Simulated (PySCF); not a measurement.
**AsF3 (arsenic trifluoride) at SVWN5/cc-pVDZ**

Aim: the energy change on altering one bond length of AsF3 (arsenic trifluoride) at SVWN5/cc-pVDZ, from 2 runs. 

The results are computed with PySCF 2.14.0.

3 further runs of the same task are left out: 3 set aside as unsound or not needed.

**The experiment to reproduce.**

From NIST CCCBDB, for the gas: dipole moment 2.59 D.

The runs below are set against these values where they give the same quantity.

## (1) The structure to begin with

AsF3: 4 atoms, total charge 0, spin state singlet. As SMILES, `F[As](F)F`. The shape is that of a PBE0-D4/def2-TZVP optimisation.

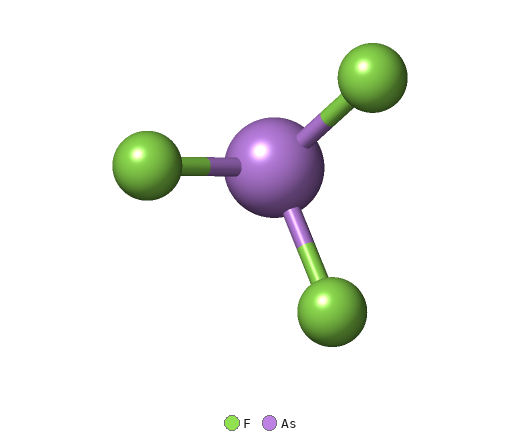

Viewed from a chosen angle; fluorine green, arsenic purple.

## (2) A single-point energy at SVWN5/cc-pVDZ

job.py reads:

```python
# arsenic trifluoride
from pyscf import gto, dft

mol = gto.M(
    atom=[
    ('F', (-0.445870, 0.395590, 1.362650)),
    ('As', (-0.461950, -0.457240, -0.125630)),
    ('F', (1.203970, -0.865930, -0.112740)),
    ('F', (-0.296160, 0.927580, -1.124280)),
],
    basis='cc-pvdz',
    max_memory=1860,
    verbose=4,
)

myscf = dft.RKS(mol)
myscf.xc = 'svwn'
myscf.conv_tol = 1e-10
myscf.grids.level = 5
myscf.kernel()
if not myscf.converged:
    myscf = myscf.newton().run(myscf.mo_coeff, myscf.mo_occ)

e_final = myscf.e_tot
print('E = %.10f Eh' % e_final)
```

Started as:

```sh
$ OMP_NUM_THREADS=1 python job.py
```

The log of the run:

```text
PySCF version 2.14.0

[INPUT] num. atoms = 4
[INPUT] num. electrons = 60
[INPUT] charge = 0
[INPUT] spin (= nelec alpha-beta = 2S) = 0
[INPUT] symmetry False subgroup None
[INPUT] Mole.unit = angstrom
[INPUT] Symbol           X                Y                Z      unit          X                Y                Z       unit  Magmom
[INPUT]  1 F     -0.445870000000   0.395590000000   1.362650000000 AA   -0.842572187160   0.747556757617   2.575035303639 Bohr   0.0
[INPUT]  2 As    -0.461950000000  -0.457240000000  -0.125630000000 AA   -0.872958983243  -0.864058373196  -0.237406293029 Bohr   0.0
[INPUT]  3 F      1.203970000000  -0.865930000000  -0.112740000000 AA    2.275173562193  -1.636370543045  -0.213047723283 Bohr   0.0
[INPUT]  4 F     -0.296160000000   0.927580000000  -1.124280000000 AA   -0.559661289051   1.752872158624  -2.124581287326 Bohr   0.0

nuclear repulsion = 325.340009860451
number of shells = 21
number of NR pGTOs = 155
number of NR cGTOs = 69
basis = cc-pvdz
ecp = {}

******** <class 'pyscf.dft.rks.RKS'> ********
method = RKS
initial guess = minao
damping factor = 0
level_shift factor = 0
DIIS = <class 'pyscf.scf.diis.CDIIS'>
diis_start_cycle = 1
diis_space = 8
diis_damp = 0
SCF conv_tol = 1e-10
SCF conv_tol_grad = None
SCF max_cycles = 50
direct_scf = True
direct_scf_tol = 1e-13
XC library pyscf.dft.libxc version 7.0.0
    S. Lehtola, C. Steigemann, M. J.T. Oliveira, and M. A.L. Marques.,  SoftwareX 7, 1–5 (2018)
XC functionals = svwn
    P. A. M. Dirac.,  Math. Proc. Cambridge Philos. Soc. 26, 376 (1930)
    F. Bloch.,  Z. Phys. 57, 545 (1929)
    S. H. Vosko, L. Wilk, and M. Nusair.,  Can. J. Phys. 58, 1200 (1980)
radial grids:
    Treutler-Ahlrichs [JCP 102, 346 (1995); DOI:10.1063/1.469408] (M4) radial grids

becke partition: Becke, JCP 88, 2547 (1988); DOI:10.1063/1.454033
pruning grids: <function nwchem_prune>
grids dens level: 5
symmetrized grids: False
atomic radii adjust function: <function treutler_atomic_radii_adjust>
small_rho_cutoff = 0
Set gradient conv threshold to 1e-05
Initial guess from minao.
tot grids = 176376
init E= -2529.91679759829
  HOMO = -0.340731057554887  LUMO = -0.0720216962597229  gap/eV = 7.31195
cycle= 1 E= -2530.12056147814  delta_E= -0.204  |g|= 0.964  |ddm|= 1.98
  HOMO = -0.208626124329266  LUMO = -0.0552689931463884  gap/eV = 4.17306
cycle= 2 E= -2529.28783698648  delta_E= 0.833  |g|= 2.37  |ddm|= 1.95
  HOMO = -0.295204058896268  LUMO = -0.053826341299382  gap/eV = 6.56822
cycle= 3 E= -2530.28602683347  delta_E= -0.998  |g|= 0.0452  |ddm|= 1.43
  HOMO = -0.303650956298184  LUMO = -0.0631009244223534  gap/eV = 6.54570
cycle= 4 E= -2530.28659226432  delta_E= -0.000565  |g|= 0.0299  |ddm|= 0.104
  HOMO = -0.301714594930296  LUMO = -0.0608724641062234  gap/eV = 6.55365
cycle= 5 E= -2530.28684492359  delta_E= -0.000253  |g|= 0.00271  |ddm|= 0.0327
  HOMO = -0.301639108878744  LUMO = -0.0606937879798302  gap/eV = 6.55646
cycle= 6 E= -2530.28684636681  delta_E= -1.44e-06  |g|= 0.000551  |ddm|= 0.00193
  HOMO = -0.301678662731765  LUMO = -0.0607230271191169  gap/eV = 6.55674
cycle= 7 E= -2530.2868463929  delta_E= -2.61e-08  |g|= 0.000377  |ddm|= 0.000454
  HOMO = -0.301682882447914  LUMO = -0.0607232324388316  gap/eV = 6.55685
cycle= 8 E= -2530.28684641736  delta_E= -2.45e-08  |g|= 6.51e-05  |ddm|= 0.000258
  HOMO = -0.301679444267108  LUMO = -0.0607192953282664  gap/eV = 6.55686
cycle= 9 E= -2530.28684641813  delta_E= -7.72e-10  |g|= 7.32e-06  |ddm|= 5.13e-05
  HOMO = -0.301679760095278  LUMO = -0.0607195148381662  gap/eV = 6.55686
cycle= 10 E= -2530.28684641814  delta_E= -7.73e-12  |g|= 4.43e-07  |ddm|= 5.51e-06
  HOMO = -0.301679654889401  LUMO = -0.0607194143557562  gap/eV = 6.55686
Extra cycle  E= -2530.28684641813  delta_E= 4.55e-12  |g|= 5.02e-07  |ddm|= 8.54e-07
converged SCF energy = -2530.28684641813
E = -2530.2868464181 Eh
```

It took 6.6 s on 1 thread of Intel Xeon Platinum 8488C (Sapphire Rapids), shared host; peak memory 0.24 GiB.

## (3) The distorted shape at the same level

input.py reads:

```python
from pyscf import gto, dft

mol = gto.M(
    atom='F -0.443458 0.523517 1.585896; As -0.461950 -0.457240 -0.125630; F 1.203970 -0.865930 -0.112740; F -0.296160 0.927580 -1.124280',
    verbose=4,
    spin=0,
    basis='cc-pvdz',
    max_memory=1860,
    charge=0,
)

calc0 = dft.RKS(mol)
calc0.xc = 'svwn'
calc0.conv_tol = 1e-10
calc0.grids.level = 5
calc0.kernel()
if not calc0.converged:
    calc0 = calc0.newton().run(calc0.mo_coeff, calc0.mo_occ)

etot = calc0.e_tot
print('E(%s) = %.9f' % ('SVWN5', etot))
```

Started as:

```sh
$ OMP_NUM_THREADS=1 python input.py
```

The log of the run:

```text
PySCF version 2.14.0

[INPUT] num. atoms = 4
[INPUT] num. electrons = 60
[INPUT] charge = 0
[INPUT] spin (= nelec alpha-beta = 2S) = 0
[INPUT] symmetry False subgroup None
[INPUT] Mole.unit = angstrom
[INPUT] Symbol           X                Y                Z      unit          X                Y                Z       unit  Magmom
[INPUT]  1 F     -0.443458000000   0.523517000000   1.585896000000 AA   -0.838014167747   0.989303751554   2.996909102043 Bohr   0.0
[INPUT]  2 As    -0.461950000000  -0.457240000000  -0.125630000000 AA   -0.872958983243  -0.864058373196  -0.237406293029 Bohr   0.0
[INPUT]  3 F      1.203970000000  -0.865930000000  -0.112740000000 AA    2.275173562193  -1.636370543045  -0.213047723283 Bohr   0.0
[INPUT]  4 F     -0.296160000000   0.927580000000  -1.124280000000 AA   -0.559661289051   1.752872158624  -2.124581287326 Bohr   0.0

nuclear repulsion = 310.979711564325
number of shells = 21
number of NR pGTOs = 155
number of NR cGTOs = 69
basis = cc-pvdz
ecp = {}

******** <class 'pyscf.dft.rks.RKS'> ********
method = RKS
initial guess = minao
damping factor = 0
level_shift factor = 0
DIIS = <class 'pyscf.scf.diis.CDIIS'>
diis_start_cycle = 1
diis_space = 8
diis_damp = 0
SCF conv_tol = 1e-10
SCF conv_tol_grad = None
SCF max_cycles = 50
direct_scf = True
direct_scf_tol = 1e-13
XC library pyscf.dft.libxc version 7.0.0
    S. Lehtola, C. Steigemann, M. J.T. Oliveira, and M. A.L. Marques.,  SoftwareX 7, 1–5 (2018)
XC functionals = svwn
    P. A. M. Dirac.,  Math. Proc. Cambridge Philos. Soc. 26, 376 (1930)
    F. Bloch.,  Z. Phys. 57, 545 (1929)
    S. H. Vosko, L. Wilk, and M. Nusair.,  Can. J. Phys. 58, 1200 (1980)
radial grids:
    Treutler-Ahlrichs [JCP 102, 346 (1995); DOI:10.1063/1.469408] (M4) radial grids

becke partition: Becke, JCP 88, 2547 (1988); DOI:10.1063/1.454033
pruning grids: <function nwchem_prune>
grids dens level: 5
symmetrized grids: False
atomic radii adjust function: <function treutler_atomic_radii_adjust>
small_rho_cutoff = 0
Set gradient conv threshold to 1e-05
Initial guess from minao.
tot grids = 176376
init E= -2529.74377262023
  HOMO = -0.352248324933591  LUMO = -0.109161406502067  gap/eV = 6.61473
cycle= 1 E= -2530.05905828511  delta_E= -0.315  |g|= 1.04  |ddm|= 1.86
  HOMO = -0.127351603177829  LUMO = -0.0607089246572143  gap/eV = 1.81344
cycle= 2 E= -2526.73224206655  delta_E= 3.33  |g|=  4.1  |ddm|= 2.96
  HOMO = -0.270839718250065  LUMO = -0.101914579866943  gap/eV = 4.59669
cycle= 3 E= -2529.99162512245  delta_E= -3.26  |g|= 1.23  |ddm|= 2.63
  HOMO = -0.27495713355301  LUMO = -0.0922017042795504  gap/eV = 4.97303
cycle= 4 E= -2530.24058843845  delta_E= -0.249  |g|= 0.395  |ddm|= 0.955
  HOMO = -0.294118261605941  LUMO = -0.104210045662697  gap/eV = 5.16767
cycle= 5 E= -2530.26675562218  delta_E= -0.0262  |g|= 0.0768  |ddm|= 0.195
  HOMO = -0.299793273435797  LUMO = -0.101513018069765  gap/eV = 5.39548
cycle= 6 E= -2530.26816379161  delta_E= -0.00141  |g|= 0.00732  |ddm|= 0.0713
  HOMO = -0.300610924557877  LUMO = -0.102675719880283  gap/eV = 5.38609
cycle= 7 E= -2530.26818153147  delta_E= -1.77e-05  |g|= 0.00216  |ddm|= 0.0119
  HOMO = -0.30050603604072  LUMO = -0.102587618045754  gap/eV = 5.38563
cycle= 8 E= -2530.26818254433  delta_E= -1.01e-06  |g|= 0.000391  |ddm|= 0.00174
  HOMO = -0.300491344488293  LUMO = -0.10257215516471  gap/eV = 5.38566
cycle= 9 E= -2530.26818257221  delta_E= -2.79e-08  |g|= 0.000179  |ddm|= 0.000375
  HOMO = -0.300503153962252  LUMO = -0.102571680809715  gap/eV = 5.38599
cycle= 10 E= -2530.26818257764  delta_E= -5.43e-09  |g|= 0.000111  |ddm|= 0.000167
  HOMO = -0.300506371939781  LUMO = -0.10257296661019  gap/eV = 5.38604
cycle= 11 E= -2530.2681825799  delta_E= -2.26e-09  |g|= 1.03e-05  |ddm|= 7.71e-05
  HOMO = -0.300506461534265  LUMO = -0.102573415649282  gap/eV = 5.38603
cycle= 12 E= -2530.26818257993  delta_E= -3.46e-11  |g|= 1.61e-06  |ddm|= 9.5e-06
  HOMO = -0.300505872890155  LUMO = -0.102573311599739  gap/eV = 5.38602
Extra cycle  E= -2530.26818257992  delta_E= 9.55e-12  |g|= 5.31e-06  |ddm|= 4.69e-06
converged SCF energy = -2530.26818257992
E(SVWN5) = -2530.268182580
```

Wall time 6 s (1 thread of Intel Xeon Platinum 8488C (Sapphire Rapids), shared host); peak memory 0.24 GiB.

## (4) Results

At SVWN5/cc-pVDZ:

| quantity | value |
| --- | --- |
| first shape: total energy | -2530.28685 Eh |
| first shape: dipole moment | 2.20 D |
| first shape: HOMO energy | -8.21 eV |
| first shape: LUMO energy | -1.65 eV |
| first shape: HOMO–LUMO gap | 6.56 eV |
| distorted shape: total energy | -2530.26818 Eh |
| distorted shape: dipole moment | 2.91 D |
| distorted shape: HOMO energy | -8.18 eV |
| distorted shape: LUMO energy | -2.79 eV |
| distorted shape: HOMO–LUMO gap | 5.39 eV |
| energy change with the F1–As2 bond stretched from 1.715 to 1.973 Å | 0.508 eV |

In words: With the F1–As2 bond stretched from 1.715 to 1.973 Å the energy rises by 0.51 eV (11.7 kcal/mol). The first shape isn't relaxed at this level, so the change isn't measured from a minimum. Mulliken charges (first shape) run from -0.28 on F1 to +0.84 on As2. Experiment gives 2.59 D for the dipole moment (NIST CCCBDB), so the computed value is 0.39 D (15 %) too low.
